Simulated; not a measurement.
# Single-point calculation of NaH

System: NaH (Fm-3m, 2 atoms in the cell).
Method: DFT, PBEsol, all-electron LAPW, scalar-relativistic; levels and slopes about the band extrema at the converged density, no spin polarisation.

The structure derives from an entry of the Crystallography Open Database. Figures and captions count atoms from 1; the log counts them from 0 in places.

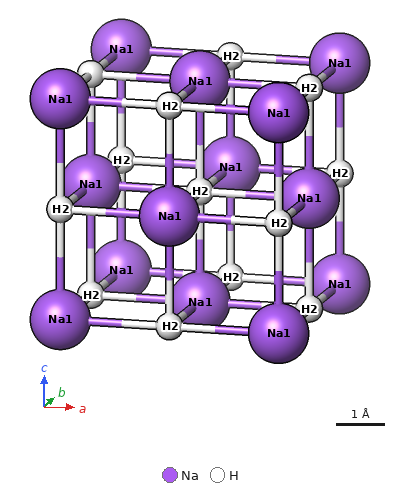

Fig. 1: The structure (ball-and-stick view of the cell 4 times as large as that of the calculation, set on its symmetry axes, seen slightly off an axis; atoms are numbered from 1 in the order of the input).

## Input file
```yaml
crystal:
  lattice:
    - [2.39567684574, 2.39567684574, 0.0]
    - [-2.39567684574, 2.39567684574, 0.0]
    - [0.0, 2.39567684574, 2.39567684574]
  atoms:
    - { symbol: Na, position: [0.0, 0.0, 0.0] }
    - { symbol: H, position: [0.5, 0.5, 0.0] }
kpoints:
  mp_grid: { grid: [8, 8, 8] }
scf:
  occupations: { method: fixed }
hamiltonian:
  xc: pbesol
  pseudopotentials: { kind: all_electron, lapw: { basis_error: 0.001 } }
output:
  eigenstates:
    kpoints:
      - [0.0, -0.5, 0.0]
      - [0.001906419, -0.501906419, 0.0]
      - [0.003812838, -0.503812838, 0.0]
      - [0.007625676, -0.507625676, 0.0]
      - [0.001906419, -0.498093581, 0.001906419]
      - [0.003812838, -0.496187162, 0.003812838]
      - [0.007625676, -0.492374324, 0.007625676]
      - [0.0, -0.5, 0.001906419]
      - [0.0, -0.5, 0.003812838]
      - [0.0, -0.5, 0.007625676]
      - [0.002696084, -0.5, 0.001348042]
      - [0.005392167, -0.5, 0.002696084]
      - [0.010784335, -0.5, 0.005392167]
      - [0.0, -0.502696084, -0.001348042]
      - [0.0, -0.505392167, -0.002696084]
      - [0.0, -0.510784335, -0.005392167]
      - [0.002201343, -0.5, 0.002201343]
      - [0.004402686, -0.5, 0.004402686]
      - [0.008805372, -0.5, 0.008805372]
      - [0.001556585, -0.5, -0.000778292]
      - [0.003113169, -0.5, -0.001556585]
      - [0.006226339, -0.5, -0.003113169]
      - [0.25, 0.25, -0.25]
      - [0.251906419, 0.248093581, -0.25]
      - [0.253812838, 0.246187162, -0.25]
      - [0.257625676, 0.242374324, -0.25]
      - [0.248093581, 0.251906419, -0.25]
      - [0.246187162, 0.253812838, -0.25]
      - [0.242374324, 0.257625676, -0.25]
      - [0.251906419, 0.251906419, -0.248093581]
      - [0.253812838, 0.253812838, -0.246187162]
      - [0.257625676, 0.257625676, -0.242374324]
      - [0.248093581, 0.248093581, -0.251906419]
      - [0.246187162, 0.246187162, -0.253812838]
      - [0.242374324, 0.242374324, -0.257625676]
      - [0.25, 0.25, -0.248093581]
      - [0.25, 0.25, -0.246187162]
      - [0.25, 0.25, -0.242374324]
      - [0.25, 0.25, -0.251906419]
      - [0.25, 0.25, -0.253812838]
      - [0.25, 0.25, -0.257625676]
      - [0.252696084, 0.25, -0.248651958]
      - [0.255392167, 0.25, -0.247303916]
      - [0.260784335, 0.25, -0.244607833]
      - [0.247303916, 0.25, -0.251348042]
      - [0.244607833, 0.25, -0.252696084]
      - [0.239215665, 0.25, -0.255392167]
      - [0.251348042, 0.248651958, -0.248651958]
      - [0.252696084, 0.247303916, -0.247303916]
      - [0.255392167, 0.244607833, -0.244607833]
      - [0.252201343, 0.25, -0.247798657]
      - [0.254402686, 0.25, -0.245597314]
      - [0.258805372, 0.25, -0.241194628]
      - [0.251556585, 0.25, -0.250778292]
      - [0.253113169, 0.25, -0.251556585]
      - [0.256226339, 0.25, -0.253113169]
      - [0.248443415, 0.25, -0.249221708]
      - [0.246886831, 0.25, -0.248443415]
      - [0.243773661, 0.25, -0.246886831]
    de_dk: true
    e_range: [-3, 6.606757302735]
checkpoint:
  read: ck
  post_process_only: true
```

Launch command:
```bash
dft run input.yaml --threads 1 --pin off --max-ram 3072MiB --backend cpu --events-out ev --progress --plain --runs-dir out
```

## Log
```
LAPW: plane waves up to 6.419 Å⁻¹, error target 1.0e-3 eV per atom; small_component_spin mean_spin; H in spheres of 0.967 Å, 1 of its electrons in bands, Dirac shells []; Na in spheres of 1.428 Å, 9 of its electrons in bands, Dirac shells [] (how accurate: hamiltonian.pseudopotentials.lapw.basis_error, Limitations)
Engine: dft, x86_64-unknown-linux-gnu
Pseudopotentials: kind: all_electron
Pseudopotential: Na, LAPW, valence charge 9, lapw/all_electron/scalar/gaussian/Na, Koelling and Harmon's equation, gaussian nucleus
Pseudopotential: H, LAPW, valence charge 1, lapw/all_electron/scalar/gaussian/H, Koelling and Harmon's equation, gaussian nucleus
Functional definition: PBEsol
  exchange = pbesol_x
  correlation = pbesol_c
Crystal: 2 atoms, lattice volume = 27.499 Å³
Basis set: ecut = 156.98420584471253 eV, 113 PW (Γ), exchange–correlation at level 2
Bands: 9, of which v1, the nominal top of the filled ones, is band 5 counted from 1 (4 counted from 0)
Symmetry: 48 space group operations
Space group: Fm-3m (ITA 225), of the structure as read, at distance tolerance 3.0e-5 Å
k-points: 29 of 512
Non-local potential: Na, projectors of the file, none
Non-local potential: H, projectors of the file, none
Initial density: read from a saved state, or passed on in memory by an earlier SCF of this step, an earlier step, the calling program or the single point that the run made first
Stability of the state it starts from, as read at its close in the unpolarized treatment: not read negative (Ritz values of 1 − χ₀K, real part plus size of imaginary part, from 0.93 to 1.5, by its mixing steps under the symmetry group of the SCF that read it)
Initial wavefunctions: plane waves of lowest kinetic energy (no species holds an atomic orbital)
Functional: x = pbesol(κ = 0.804, μ = 0.12345679012345678), c = pbesol(β = 0.046)
NSCF: frozen V_eff on 29 k-points
the basis was enlarged: its passes take 68.3 KiB over the memory plan, 1 of 1 planned eigensolver slots
SCF 1: post-processed at a frozen density
NSCF: frozen V_eff on 59 k-points
post-processed at a frozen density (a non-self-consistent diagonalisation pass)
Frozen density: held to its close (this run's Kohn–Sham map moves it by 0.997 times the closing residual that it is held to, a close tighter than 2.5e-8 e/Å³ being held as that figure; up to 4 times is held)
Free energy (F): -4425.576840 eV
Harris-Foulkes:  -4425.576840 eV  (|F-HF|=3.64e-12)
Internal energy: -4425.576840 eV  (E = F + TS)
E sigma→0 (E₀):  -4425.576840 eV
Fermi energy:    0.776941 eV
--- Per-component energies (eV) ---
  E_band       = -226.703896
  E_kinetic    = 4426.428973
  E_xc         = -389.824264
  E_electrostatic = -8462.181549  (all electrons and nuclei)
  E_smearing   = -0.000000  (= −TS)
  E_closure    = 0.000000  (closes the sum)
  E_atoms      = -4420.385927  (free atoms, spherical and without spin; not in F)
  Σ components = -4425.576840   (vs F -4425.576840, Δ=0.00e0)
--- Band table (eV; the first three rows and the last of 29) ---
  k-point 0: bands = ["-49.1739", "-21.2186", "-21.2186", "-21.2186", "-3.0092", "11.4238", "16.3423", "16.3423", "16.3423"]
  k-point 1: bands = ["-49.1723", "-21.2338", "-21.2238", "-21.2238", "-2.6433", "10.3730", "14.2402", "14.3880", "14.3880"]
  k-point 2: bands = ["-49.1687", "-21.2683", "-21.2363", "-21.2363", "-1.6244", "8.2965", "12.2512", "12.7296", "12.7296"]
  k-point 28: bands = ["-49.1635", "-21.2829", "-21.2829", "-21.2563", "0.7769", "6.6449", "6.6449", "9.1620", "17.3406"]
```

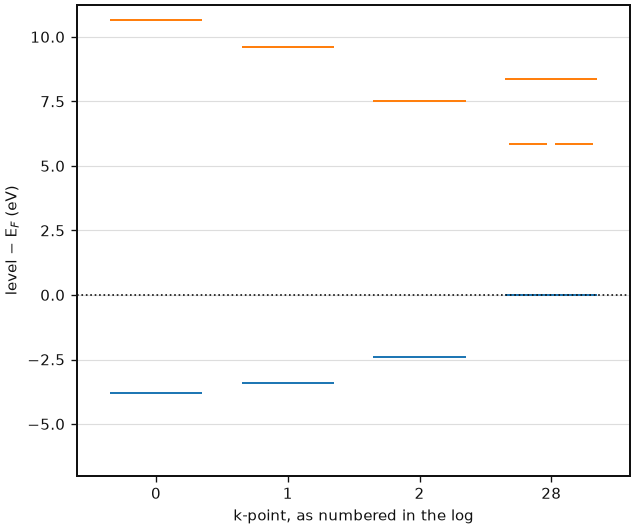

Fig. 2: Kohn–Sham levels near the Fermi level (dotted) at the few k-points that the log prints; levels within 0.02 eV of each other stand side by side. Among these points the highest filled and lowest empty levels are 5.87 eV apart; the gap on the full mesh, 3.61 eV, has an edge at a point that isn't printed.

## Summary

```json
{"quantity": "outcome", "value": "converged"}
{"quantity": "space group (tolerance 0.01 Å)", "value": "Fm-3m (225)"}
{"quantity": "electrons in bands (core shells apart)", "value": "10"}
{"quantity": "free energy", "value": "−4425.5768 eV"}
{"quantity": "Fermi energy", "value": "0.777 eV"}
{"quantity": "gap on the k-point mesh", "value": "3.61 eV"}
{"quantity": "hardware", "value": "1 thread of Intel Xeon (Sapphire Rapids), 64 GiB of memory available, shared host"}
{"quantity": "wall time", "value": "2.2 s"}
{"quantity": "peak memory", "value": "0.24 GiB"}
```
